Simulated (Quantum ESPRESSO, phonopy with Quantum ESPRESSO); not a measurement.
AlN, space group P6_3mc: modes against wavenumber.

Method: DFT LDA, scalar-relativistic, plane waves, GBRV ultrasoft pseudopotentials (phonopy with Quantum ESPRESSO 4.10.0 / 7.5). Run with cutoff 45 Ry, 6×6×4 k-mesh, fixed occupations, 3×3×2 supercell, supercell k mesh 2×2×2, displacement 0.02 Å.

The database entry behind the starting cell differs from later determinations by our own check (inner coordinate u about 0.002 short), so it need not match the best structure at ambient conditions.

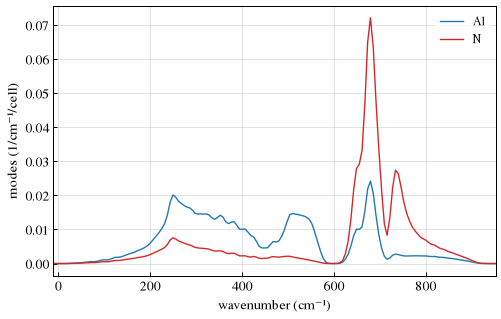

Modes, plotted against wavenumber.

Read off the main features.

The most distinct maxima of the modes (Al) lie at 250, 510 and 680 cm⁻¹, the highest at 680 cm⁻¹. The top quarter of the spectrum is 80 % motion of N, the lightest element.

Wall times in the study that this comes from, which may hold more runs than are used here (LDA, AlN, cutoff 45 Ry), on shared hosts:

| program | run | atoms | k-mesh | supercell | hardware | wall time |
| --- | --- | --- | --- | --- | --- | --- |
| Quantum ESPRESSO's pw.x | SCF | 4 | 6×6×4 | – | 8 MPI ranks of Arm Neoverse V2 | 1.5 s |
| Quantum ESPRESSO's pw.x | cell relaxation | 4 | 9×9×6 | – | 8 MPI ranks of Arm Neoverse V2 | 9.7 s |
| Quantum ESPRESSO's pw.x | SCF | 4 | 9×9×6 | – | 8 MPI ranks of Arm Neoverse V2 | 4.2 s |
| Quantum ESPRESSO's ph.x | phonons by linear response | 4 | 9×9×6 | – | 8 MPI ranks of Arm Neoverse V2 | 72 s |
| Quantum ESPRESSO's pw.x | SCF | 72 in the unit cell | 2×2×2 | 3×3×2 | 2 MPI ranks of Arm Neoverse V2 | 21 min |

Each time is that of one step. Some steps read the files of earlier runs, which need not all be listed here.

[Hosts, paths, dates, database ids (printed as entryN), source tags and the programs' standing remarks are cut or masked in the printed files.]

[A step with changed settings may run another functional than the one named; its input shows which.]
